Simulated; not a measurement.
# Al₂Te₃: crystal structure

Al₂Te₃ (space group Cc, No. 9), a = 12.446 Å, b = 7.163 Å, c = 7.882 Å and β = 120.5°. This is the relaxed structure, by LDA.

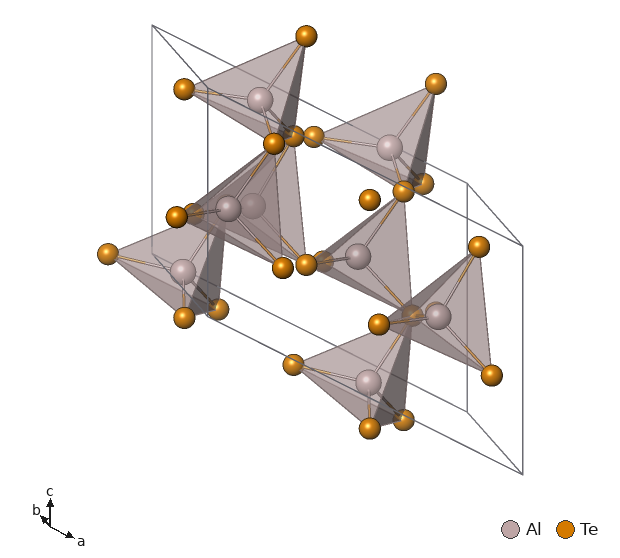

The Al atoms sit inside the shaded polyhedra. Thin lines mark the conventional cell. Atoms beyond the cell are drawn where they complete the neighbours of those inside.

Each Al has four Te neighbours, 2.53–2.66 Å away, at the corners of a tetrahedron. The AlTe₄ tetrahedra share corners with one another. Taken together, the bonds run through the whole crystal in three dimensions.

With 4 formula units in a cell of 605.3 Å³ the density is 4.79 g/cm³. The run says nothing on whether this crystal structure is the stable one.

Measured cost: 61 s on 4 threads of Intel Xeon Platinum 8375C at 2.90GHz (Ice Lake), shared host (cell relaxation, LDA, Al2Te3, 10 atoms, k-mesh 4×4×4, cutoff 420 eV).
